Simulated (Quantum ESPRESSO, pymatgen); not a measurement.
# TiO2 (Anatase): is the PBE cell converged?, part 2 of 2

The experiment: a structure determination of TiO2 (Anatase) (doi:10.1524/zkri.1972.136.3-4.273, 1972; from the Crystallography Open Database) gives coordinates of symmetry I4_1/amd and, in the standard setting, a = 3.7842 Å, c = 9.5146 Å, at 298.15 K. Of 3 other database entries left by a screen for date, conditions and known doubts (one for each paper, copies merged, outliers from papers on other subjects dropped), 3 agree within 0.3 % on the edges; their volumes differ by 0.0 to +0.1 %. The database also has entries of this formula in P4_2/mnm, Pbca and Pbcn, which weren't examined. The runs start from another database entry of the same phase, one of these (a = 3.7850 Å, c = 9.5196 Å). The calculations give a static lattice, without the thermal and zero-point expansion that the measured cell holds, so a cell somewhat smaller than measured can be the better one. Before PBE is judged against this, how far do numerical settings move its result?

Plane-wave DFT relaxations.

So far. Step 3 (PBE, k-mesh 5×5×5): PBE, k-mesh 5×5×5: volume error +2.9 %, against +2.9 % for PBE; the edges move by 0.02 % at most. Step 4 (PBE, cutoff 735 eV): PBE, cutoff 735 eV: volume error +2.8 %, against +2.9 % for PBE; the edges move by 0.04 % at most.

## (5) PBE, k-mesh 8×8×8

Level of this step: DFT, PBE, plane waves, GBRV 1.5 ultrasoft potentials, scalar-relativistic, no spin, cell and ions relaxed at zero pressure, no thermal or zero-point expansion (Quantum ESPRESSO).

This run takes the base input with another k-mesh, to see whether the cell has converged in Brillouin-zone sampling.

pw.in

```
&control
  calculation = 'vc-relax'
  pseudo_dir = './'
  outdir = './tmp'
  disk_io = 'none'
  tstress = .true.
  tprnfor = .true.
  forc_conv_thr = 3.89e-04
  etot_conv_thr = 1.0e-4
  nstep = 60
/
&system
  ibrav = 0
  nat = 6
  ntyp = 2
  ecutwfc = 40
  ecutrho = 240
  occupations = 'smearing'
  smearing = 'fd'
  degauss = 0.00367
/
&electrons
  conv_thr = 3.0e-08
  mixing_beta = 0.4
  electron_maxstep = 120
/
&ions
/
&cell
  press_conv_thr = 0.15
/
ATOMIC_SPECIES
  Ti 47.867 ti_pbe_v1.4.uspp.F.UPF
  O 15.999 o_pbe_v1.2.uspp.F.UPF
CELL_PARAMETERS angstrom
  -1.89250000 1.89250000 4.75980000
  1.89250000 -1.89250000 4.75980000
  1.89250000 1.89250000 -4.75980000
ATOMIC_POSITIONS crystal
  Ti 0.00000000 0.00000000 0.00000000
  Ti 0.75000000 0.25000000 0.50000000
  O 0.21017000 0.21017000 0.00000000
  O 0.96017000 0.46017000 0.50000000
  O 0.53983000 0.03983000 0.50000000
  O 0.78983000 0.78983000 0.00000000
K_POINTS automatic
  8 8 8 0 0 0
```

The run is started by

```sh
OMP_NUM_THREADS=1 mpirun -n 8 pw.x -nk 8 -in pw.in > pw.x.log
```

The program printed:

```text
[banner, memory and clock lines left out]
Program PWSCF v.7.5 starts

          URL

     Message from routine setup:
     using ibrav=0 with symmetry is DISCOURAGED, use correct ibrav instead

     G-vector sticks info

     bravais-lattice index     =            0
     lattice parameter (alat)  =      10.3192  a.u.
     unit-cell volume          =     460.1687 (a.u.)^3
     number of atoms/cell      =            6
[...]
Computing stress (Cartesian axis) and pressure

     negative rho (up, down):  2.443E-03 0.000E+00
          total   stress  (Ry/bohr**3)                   (kbar)     P=        0.50
[...]
-0.00000000   0.00000245  -0.00000000           -0.00        0.36       -0.00
   0.00000000  -0.00000000   0.00000538            0.00       -0.00        0.79

     Message from routine punch:
     Nothing written, as per user request (disk_io='none')

     [... timings left out ...]
[key lines of the parts left out:]
!    total energy              =    -368.46466781 Ry
the Fermi energy is     8.1011 ev
convergence has been achieved in  15 iterations
```

The job ended after 3.1 min (8 MPI ranks of Arm Neoverse V1, shared host; peak memory 0.76 GiB; 25 min of CPU time).

Conventional cell: a = 3.8024 Å (+0.48 %), c = 9.6937 Å (+1.88 %); volume 11.679 Å³ an atom.

PBE, k-mesh 8×8×8: volume error +2.9 %, against +2.9 % for PBE; the edges move by 0.00 % at most.

## (6) PBE, k-mesh 13×13×13

This run takes the base input with another k-mesh, to see whether the cell has converged in Brillouin-zone sampling.

pw.in, as its differences from that of step 5:

```diff
@@ -46,2 +46,2 @@
 K_POINTS automatic
-  8 8 8 0 0 0
+  13 13 13 0 0 0
```

The program printed:

```text
[banner, memory and clock lines left out]
Program PWSCF v.7.5 starts

          URL

     Message from routine setup:
     using ibrav=0 with symmetry is DISCOURAGED, use correct ibrav instead

     G-vector sticks info

     bravais-lattice index     =            0
     lattice parameter (alat)  =      10.3192  a.u.
     unit-cell volume          =     460.1687 (a.u.)^3
     number of atoms/cell      =            6
[...]
Computing stress (Cartesian axis) and pressure

     negative rho (up, down):  2.443E-03 0.000E+00
          total   stress  (Ry/bohr**3)                   (kbar)     P=        0.54
[...]
0.00000000   0.00000274   0.00000000            0.00        0.40        0.00
   0.00000000   0.00000000   0.00000556            0.00        0.00        0.82

     Message from routine punch:
     Nothing written, as per user request (disk_io='none')

     [... timings left out ...]
[key lines of the parts left out:]
!    total energy              =    -368.46466740 Ry
the Fermi energy is     8.0770 ev
convergence has been achieved in  17 iterations
```

Elapsed: 9.1 min, on 8 MPI ranks; peak memory 0.9 GiB.

Conventional cell: a = 3.8024 Å (+0.48 %), c = 9.6938 Å (+1.88 %); volume 11.679 Å³ an atom.

PBE, k-mesh 13×13×13: volume error +2.9 %, against +2.9 % for PBE; the edges move by 0.00 % at most.

## (7) Side by side

| run | Δa (%) | Δc (%) | c/a | ΔV (%) | largest atom shift from the start (Å) | wall time |
| --- | --- | --- | --- | --- | --- | --- |
| PBE | +0.48 | +1.88 | 2.5494 | +2.9 | 0.034 | 4.9 min |
| PBE, k-mesh 5×5×5 | +0.47 | +1.91 | 2.5502 | +2.9 | 0.035 | 76 s |
| PBE, cutoff 735 eV | +0.45 | +1.85 | 2.5492 | +2.8 | 0.034 | 7.3 min |
| PBE, k-mesh 8×8×8 | +0.48 | +1.88 | 2.5494 | +2.9 | 0.034 | 3.1 min |
| PBE, k-mesh 13×13×13 | +0.48 | +1.88 | 2.5494 | +2.9 | 0.034 | 9.1 min |

The measured c/a is 2.5143. Shifts are changes of fractional coordinates times the final cell. Quantum ESPRESSO times are on 8 MPI ranks of Arm Neoverse V1, shared host.

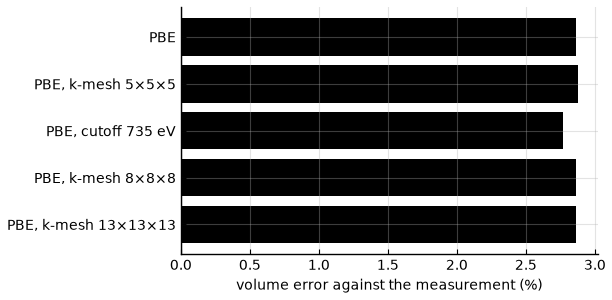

Volume error of each run; bars to the left are cells smaller than measured.

## (8) Results

| Quantity | Value |
| --- | --- |
| measured volume | 11.354 Å³ an atom |
| PBE, base settings | 11.679 Å³ an atom (+2.9 %) |
| range over the runs of the table | +2.8 to +2.9 % |

What this shows: Among the runs of the table, settings move the PBE volume by 0.1 points at most (PBE, cutoff 735 eV) and single edges by 0.04 %, against a volume error of +2.9 % in the base run. A denser mesh and a higher cutoff move no edge by more than 0.04 %. Thermal and zero-point motion add to the measured volume, from a few tenths of a percent in stiff or open networks to a few percent in soft salts, soft metals and crystals of the lightest elements. A static lattice lacks it, so the fair target lies below the measured volume, by an amount that wasn't calculated. The series held 11 more runs that this account leaves out, of which 2 used unsound settings on purpose and 1 other didn't finish. Their results may lie outside the ranges given here.

[Logs are printed without paths, hosts, clocks, repeated set-up lines and the standing remarks that a program may print on its own settings, such as how far it seeks lower states.]

[Hosts, paths, dates, database ids (printed as entryN), source tags and the programs' standing remarks are cut or masked in the printed files.]

[Quantum ESPRESSO's closing line is left out.]
